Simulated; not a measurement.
# CH5ClFNOSi: single points with varied inputs

How do the results and run time of CH5ClFNOSi respond when the settings are drawn wide?

Method: the settings change from run to run; program: unnamed code, Gaussian basis.

## (1) The relaxed structure

An earlier PBE0-D4 in a triple-zeta def2 set relaxation fixed the geometry.

11 atoms, charge 0, spin multiplicity 1.

Atoms are counted from 1 here; the program's logs count them from 0.

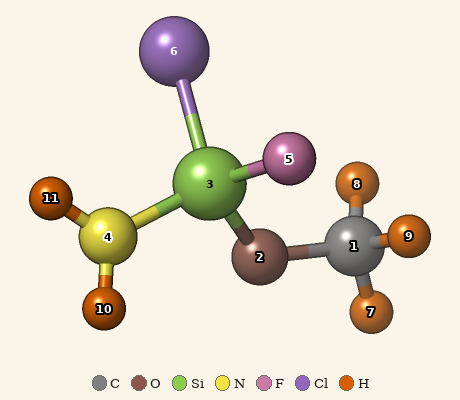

The structure; carbon grey, oxygen brown, silicon green, nitrogen yellow, fluorine pink, chlorine purple, hydrogen orange; atoms are numbered from 1 in the order of the file.

As a file:

```xyz
11
charge 0, multiplicity 1
C     0.4062   -0.8858   -1.6604
O    -0.1368   -0.7406   -0.3630
Si   -0.0816    0.6055    0.5265
N    -0.5709    0.2260    2.0830
F     1.3960    1.1900    0.4121
Cl   -1.2694    2.0986   -0.1984
H     0.3427   -1.9395   -1.9333
H    -0.1632   -0.2988   -2.3868
H     1.4533   -0.5724   -1.6911
H    -0.3214   -0.6379    2.5316
H    -0.9895    0.8978    2.7005
```

## (2) PBE0/6-31G

This run has D3(BJ) dispersion.

in.yaml reads:

```yaml
crystal:
  periodic: [false, false, false]
  atoms:
    - {symbol: C, position_ang: [0.406163, -0.885831, -1.660391]}
    - {symbol: O, position_ang: [-0.136773, -0.740628, -0.363013]}
    - {symbol: Si, position_ang: [-0.081580, 0.605510, 0.526515]}
    - {symbol: N, position_ang: [-0.570939, 0.225997, 2.082995]}
    - {symbol: F, position_ang: [1.396049, 1.190036, 0.412074]}
    - {symbol: Cl, position_ang: [-1.269442, 2.098601, -0.198443]}
    - {symbol: H, position_ang: [0.342663, -1.939473, -1.933289]}
    - {symbol: H, position_ang: [-0.163198, -0.298755, -2.386846]}
    - {symbol: H, position_ang: [1.453304, -0.572353, -1.691117]}
    - {symbol: H, position_ang: [-0.321379, -0.637903, 2.531633]}
    - {symbol: H, position_ang: [-0.989466, 0.897798, 2.700483]}
basis:
  gaussian: {orbitals: 6-31G}
hamiltonian: {xc: {name: PBE0}, dispersion: d3bj}
output: {forces: true}
```

Launch:

```console
> dft run in.yaml --threads 4 --pin off --events-out ev --progress --plain --max-ram 10444MiB
```

Log, cut to the lines that bear on the results:

```text
Functional definition: PBE0
  name "PBE0"
  cite "Adamo & Barone, J. Chem. Phys. 110, 6158 (1999) doi:10.1063/1.478522"
  cite "Perdew, Burke & Ernzerhof, Phys. Rev. Lett. 77, 3865 (1996) doi:10.1103/PhysRevLett.77.3865"
  parent pbe
[...]
849 factors; integrals over basis functions are off by at most 2.2e-4 eV
[...]
mean field -27756.74845481 eV, -1020.0416915144 hartree, gradient 1.2e-5 eV, S^2 0.000000; 0 other end points of the search recorded, 0 dependent functions left out
[...]
reference -27756.74847946 eV, -1020.0416924203 hartree; 33, 33 occupied and 39, 39 virtual orbitals, 849 factors
Total energy: -27756.97107702 eV, -1020.0498727298 hartree
Atom 0 at     0.406163    -0.885831    -1.660391 Å, force     0.301316    -0.452148    -0.942751 eV/Å
Atom 1 at    -0.136773    -0.740628    -0.363013 Å, force    -0.203014    -1.806383    -0.730491 eV/Å
Atom 2 at    -0.081580     0.605510     0.526515 Å, force    -1.763219    -0.460702     1.517176 eV/Å
Atom 3 at    -0.570939     0.225997     2.082995 Å, force    -0.170057    -0.119617     1.293048 eV/Å
Atom 4 at     1.396049     1.190036     0.412074 Å, force     3.284315     1.267149    -0.307293 eV/Å
Atom 5 at    -1.269442     2.098601    -0.198443 Å, force    -1.265638     1.603555    -0.769271 eV/Å
Atom 6 at     0.342663    -1.939473    -1.933289 Å, force    -0.010342     0.017787     0.007794 eV/Å
Atom 7 at    -0.163198    -0.298755    -2.386846 Å, force    -0.039274     0.042410    -0.044916 eV/Å
Atom 8 at     1.453304    -0.572353    -1.691117 Å, force     0.065748     0.014806    -0.011088 eV/Å
Atom 9 at    -0.321379    -0.637903     2.531633 Å, force    -0.046278    -0.169937    -0.063515 eV/Å
Atom 10 at    -0.989466     0.897798     2.700483 Å, force    -0.153556     0.063080     0.051308 eV/Å
Dipole moment:     0.055593    -0.370617     0.195156 e Å
```

Run time: 1.1 s. Hardware: 4 threads of Arm Neoverse V2, shared host.

Largest force 3.534 eV/Å, dipole 2.03 D.

## (3) B2GP-PLYP/def2-TZVPD

Set apart from the defaults: charge -1, multiplicity 2, a point charge of 0.50 e beside it, relativity set to scalar, the search for lower states set to off.

Changes to in.yaml since step 2:

```diff
@@ -15,4 +15,6 @@
 basis:
-  gaussian: {orbitals: 6-31G}
-hamiltonian: {xc: {name: PBE0}, dispersion: d3bj}
-output: {forces: true}
+  gaussian: {orbitals: def2-TZVPD, point_charges: [{charge: 0.50, position_ang: [5.508, -0.900, 0.043]}]}
+total_charge: -1
+magnetization: {spin_polarized: true, initial_magnetization: 1}
+hamiltonian: {xc: {name: B2GP-PLYP}, pseudopotentials: {relativity: scalar}}
+scf: {lower_state_search: off}
```

Same command.

Log, cut to the lines that bear on the results:

```text
Functional definition: B2GP-PLYP
  name "B2GP-PLYP"
  cite "Karton, Tarnopolsky, Lamère, Schatz & Martin, J. Phys. Chem. A 112, 12868 (2008) doi:10.1021/jp801805p"
  cite "Becke, Phys. Rev. A 38, 3098 (1988) doi:10.1103/PhysRevA.38.3098"
  cite "Lee, Yang & Parr, Phys. Rev. B 37, 785 (1988) doi:10.1103/PhysRevB.37.785"
[...]
1889 factors; integrals over basis functions are off by at most 1.1e-3 eV
[...]
a density is far from that of the atoms, so the factors are made again for it
1935 factors; integrals over basis functions are off by at most 1.1e-3 eV
[...]
mean field -27807.76734198 eV, -1021.9166010363 hartree, gradient 2.8e-6 eV, S^2 0.750190; 1 other end points of the search recorded, 0 dependent functions left out
14 core orbitals not correlated: weight in the atoms' cores, before any rotation towards them, 1.000 or more for the frozen orbitals, at most 0.000 for the correlated occupied ones
reference -27807.76745809 eV, -1021.9166053030 hartree; 20, 19 occupied and 254, 255 virtual orbitals, 1935 factors
second order -36.64630824 eV of doubles, -0.00000000 eV of singles
Total energy: -27820.96012905 eV, -1022.4014270187 hartree
Relativity: scalar
Checks for a lower state left out: stability, starts, cluster_reference, orbital_swaps, neighbouring_geometries, increment
```

It took 27 s on 4 threads of Arm Neoverse V2, shared host; peak memory 1.2 GiB.

⟨S²⟩ 0.750.

## (4) PBEsol/cc-pVDZ

Set apart from the defaults: unrestricted orbitals, coordinates scaled by 0.92, D4 dispersion.

in.yaml reads:

```yaml
crystal:
  periodic: [false, false, false]
  atoms:
    - {symbol: C, position_ang: [0.373670, -0.814964, -1.527560]}
    - {symbol: O, position_ang: [-0.125831, -0.681378, -0.333972]}
    - {symbol: Si, position_ang: [-0.075054, 0.557069, 0.484394]}
    - {symbol: N, position_ang: [-0.525264, 0.207918, 1.916355]}
    - {symbol: F, position_ang: [1.284365, 1.094833, 0.379108]}
    - {symbol: Cl, position_ang: [-1.167887, 1.930713, -0.182568]}
    - {symbol: H, position_ang: [0.315250, -1.784315, -1.778626]}
    - {symbol: H, position_ang: [-0.150142, -0.274855, -2.195898]}
    - {symbol: H, position_ang: [1.337040, -0.526565, -1.555828]}
    - {symbol: H, position_ang: [-0.295669, -0.586871, 2.329102]}
    - {symbol: H, position_ang: [-0.910309, 0.825975, 2.484444]}
basis:
  gaussian: {orbitals: cc-pVDZ}
magnetization: {spin_polarized: true, initial_magnetization: 0}
hamiltonian: {xc: {name: PBEsol}, dispersion: d4}
output: {forces: true}
```

Same command.

Log, cut to the lines that bear on the results:

```text
Functional definition: PBEsol
  name "PBEsol"
  cite "Perdew et al., Phys. Rev. Lett. 100, 136406 (2008) doi:10.1103/PhysRevLett.100.136406"
  cite "Perdew, Burke & Ernzerhof, Phys. Rev. Lett. 77, 3865 (1996) doi:10.1103/PhysRevLett.77.3865"
  parent pbesol
[...]
1441 factors; their error is unknown
[...]
mean field -27698.02379866 eV, -1017.8836002059 hartree, gradient 3.2e-5 eV, S^2 0.000000; 0 other end points of the search recorded, 0 dependent functions left out
[...]
reference -27698.02383374 eV, -1017.8836014949 hartree; 33, 33 occupied and 84, 84 virtual orbitals, 1441 factors
Total energy: -27698.11813940 eV, -1017.8870671642 hartree
Atom 0 at     0.373670    -0.814964    -1.527560 Å, force     0.146926    -0.404445    -0.611518 eV/Å
Atom 1 at    -0.125831    -0.681378    -0.333972 Å, force    -2.429083    -6.496190     0.440069 eV/Å
Atom 2 at    -0.075054     0.557069     0.484394 Å, force    -3.387114     1.440549     1.073071 eV/Å
Atom 3 at    -0.525264     0.207918     1.916355 Å, force    -1.168198    -0.592020     1.118617 eV/Å
Atom 4 at     1.284365     1.094833     0.379108 Å, force     9.350588     3.607429    -0.717503 eV/Å
Atom 5 at    -1.167887     1.930713    -0.182568 Å, force    -3.581349     4.438259    -2.241851 eV/Å
Atom 6 at     0.315250    -1.784315    -1.778626 Å, force    -0.089078    -4.554434    -1.623370 eV/Å
Atom 7 at    -0.150142    -0.274855    -2.195898 Å, force    -2.300433     2.447632    -3.382242 eV/Å
Atom 8 at     1.337040    -0.526565    -1.555828 Å, force     4.566584     1.303268    -0.414794 eV/Å
Atom 9 at    -0.295669    -0.586871     2.329102 Å, force     1.390322    -5.054530     2.673789 eV/Å
Atom 10 at    -0.910309     0.825975     2.484444 Å, force    -2.499166     3.864482     3.685732 eV/Å
Dipole moment:    -0.006898    -0.261671     0.205838 e Å
```

Wall time 2 s (4 threads of Arm Neoverse V2, shared host).

Largest force 10.048 eV/Å, dipole 1.60 D, ⟨S²⟩ 0.000.

## (5) B2GP-PLYP/ANO-RCC-VTZP

Set apart from the defaults: multiplicity 3, coordinates scaled by 1.25.

in.yaml reads:

```yaml
crystal:
  periodic: [false, false, false]
  atoms:
    - {symbol: C, position_ang: [0.507703, -1.107289, -2.075489]}
    - {symbol: O, position_ang: [-0.170966, -0.925785, -0.453766]}
    - {symbol: Si, position_ang: [-0.101976, 0.756888, 0.658144]}
    - {symbol: N, position_ang: [-0.713674, 0.282497, 2.603744]}
    - {symbol: F, position_ang: [1.745061, 1.487545, 0.515092]}
    - {symbol: Cl, position_ang: [-1.586803, 2.623251, -0.248054]}
    - {symbol: H, position_ang: [0.428328, -2.424342, -2.416611]}
    - {symbol: H, position_ang: [-0.203997, -0.373444, -2.983558]}
    - {symbol: H, position_ang: [1.816630, -0.715442, -2.113896]}
    - {symbol: H, position_ang: [-0.401724, -0.797379, 3.164541]}
    - {symbol: H, position_ang: [-1.236832, 1.122248, 3.375603]}
basis:
  gaussian: {orbitals: ANO-RCC-VTZP}
magnetization: {spin_polarized: true, initial_magnetization: 2}
hamiltonian: {xc: {name: B2GP-PLYP}}
```

The command is unchanged.

Log, cut to the lines that bear on the results:

```text
Functional definition: B2GP-PLYP
  name "B2GP-PLYP"
  cite "Karton, Tarnopolsky, Lamère, Schatz & Martin, J. Phys. Chem. A 112, 12868 (2008) doi:10.1021/jp801805p"
  cite "Becke, Phys. Rev. A 38, 3098 (1988) doi:10.1103/PhysRevA.38.3098"
  cite "Lee, Yang & Parr, Phys. Rev. B 37, 785 (1988) doi:10.1103/PhysRevB.37.785"
[...]
1559 factors; integrals over basis functions are off by at most 1.2e-3 eV
[...]
mean field -27800.21692896 eV, -1021.6391284754 hartree, gradient 8.5e-6 eV, S^2 2.034753; 0 other end points of the search recorded, 0 dependent functions left out
14 core orbitals not correlated: weight in the atoms' cores, before any rotation towards them, 1.000 or more for the frozen orbitals, at most 0.000 for the correlated occupied ones
reference -27800.21712094 eV, -1021.6391355306 hartree; 20, 18 occupied and 224, 226 virtual orbitals, 1559 factors
second order -38.65023446 eV of doubles, -0.00000000 eV of singles
Total energy: -27814.13120535 eV, -1022.1504687013 hartree
Relativity: scalar
```

It took 20 s on 4 threads of Arm Neoverse V2, shared host; peak memory 1.1 GiB.

⟨S²⟩ 2.035.

## (6) PBE-QIDH/STO-3G

Options: relativity set to none.

in.yaml reads:

```yaml
crystal:
  periodic: [false, false, false]
  atoms:
    - {symbol: C, position_ang: [0.406163, -0.885831, -1.660391]}
    - {symbol: O, position_ang: [-0.136773, -0.740628, -0.363013]}
    - {symbol: Si, position_ang: [-0.081580, 0.605510, 0.526515]}
    - {symbol: N, position_ang: [-0.570939, 0.225997, 2.082995]}
    - {symbol: F, position_ang: [1.396049, 1.190036, 0.412074]}
    - {symbol: Cl, position_ang: [-1.269442, 2.098601, -0.198443]}
    - {symbol: H, position_ang: [0.342663, -1.939473, -1.933289]}
    - {symbol: H, position_ang: [-0.163198, -0.298755, -2.386846]}
    - {symbol: H, position_ang: [1.453304, -0.572353, -1.691117]}
    - {symbol: H, position_ang: [-0.321379, -0.637903, 2.531633]}
    - {symbol: H, position_ang: [-0.989466, 0.897798, 2.700483]}
basis:
  gaussian: {orbitals: STO-3G}
hamiltonian: {xc: {name: PBE-QIDH}, pseudopotentials: {relativity: none}}
output: {forces: true}
```

The command is unchanged.

Log, cut to the lines that bear on the results:

```text
Functional definition: PBE-QIDH
  name "PBE-QIDH"
  cite "Brémond, Sancho-García, Pérez-Jiménez & Adamo, J. Chem. Phys. 141, 031101 (2014) doi:10.1063/1.4890314"
  cite "Perdew, Burke & Ernzerhof, Phys. Rev. Lett. 77, 3865 (1996) doi:10.1103/PhysRevLett.77.3865"
[...]
548 factors; integrals over basis functions are off by at most 3.1e-5 eV
[...]
mean field -27419.94641919 eV, -1007.6644449982 hartree, gradient 4.3e-6 eV, S^2 0.000000; 0 other end points of the search recorded, 0 dependent functions left out
14 core orbitals not correlated: weight in the atoms' cores, before any rotation towards them, 1.000 or more for the frozen orbitals, at most 0.000 for the correlated occupied ones
reference -27419.94642697 eV, -1007.6644452837 hartree; 19, 19 occupied and 10, 10 virtual orbitals, 548 factors
second order -5.77835335 eV of doubles, -0.00000000 eV of singles
[...]
Atom 1 at    -0.136773    -0.740628    -0.363013 Å, force    -0.822556    -1.750518     0.506441 eV/Å
Atom 2 at    -0.081580     0.605510     0.526515 Å, force     0.908216     0.008183     0.361512 eV/Å
Atom 3 at    -0.570939     0.225997     2.082995 Å, force     0.157713     0.118762    -0.937046 eV/Å
Atom 4 at     1.396049     1.190036     0.412074 Å, force     0.583575     0.233036     0.106165 eV/Å
Atom 5 at    -1.269442     2.098601    -0.198443 Å, force    -0.981490     1.046263    -0.437216 eV/Å
Atom 6 at     0.342663    -1.939473    -1.933289 Å, force     0.023376    -0.480702    -0.224683 eV/Å
Atom 7 at    -0.163198    -0.298755    -2.386846 Å, force    -0.091794     0.208039    -0.588593 eV/Å
Atom 8 at     1.453304    -0.572353    -1.691117 Å, force     0.551744     0.093579    -0.323596 eV/Å
Atom 9 at    -0.321379    -0.637903     2.531633 Å, force     0.144804    -0.739733     0.436262 eV/Å
Atom 10 at    -0.989466     0.897798     2.700483 Å, force    -0.407707     0.544860     0.600985 eV/Å
Dipole moment:     0.291686    -0.409725     0.255495 e Å
```

It took 1.4 s on 4 threads of Arm Neoverse V2, shared host.

Largest force 1.999 eV/Å, dipole 2.71 D.

(Continued in part 2 of 2.)
